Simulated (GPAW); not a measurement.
# Bands of Mg₂Ge along high-symmetry lines

Mg₂Ge (space group Fm3̄m, No. 225); a = 6.378 Å. The plot shows bands taken from an LDA calculation by GPAW (a plane-wave cutoff of 450 eV). Dots are the computed points. Zero is the top of the valence band.

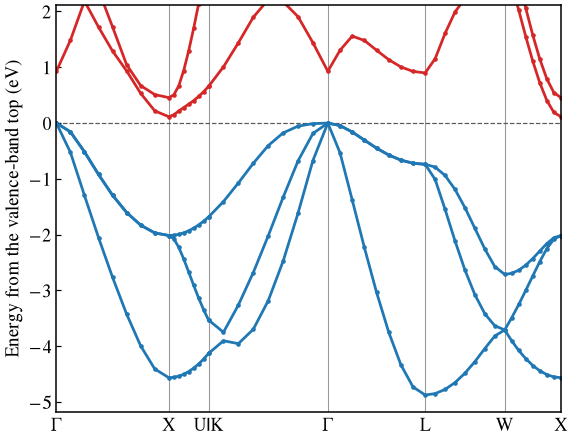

Along this path the valence-band top lies at Γ and the conduction-band bottom at X. That makes an indirect gap of 0.11 eV. Vertical transitions start at 0.93 eV, at Γ. The uppermost set of filled bands, three in number, spans 4.9 eV on these lines. LDA as a rule gives too small a gap, so the measured one is probably larger. Spin–orbit coupling isn't included.

Measured cost of this study's runs, whether or not they are used above (GPAW, LDA, Mg2Ge, 3 atoms, cutoff 450 eV), all on 4 MPI ranks of Arm Neoverse V1, shared host:

| run | k-mesh | wall time |
| --- | --- | --- |
| SCF | 6×6×6 | 4.8 s |
| bands | – | 9.1 s |

Each time is that of one step. Some steps read the files of earlier runs, which need not all be listed here.
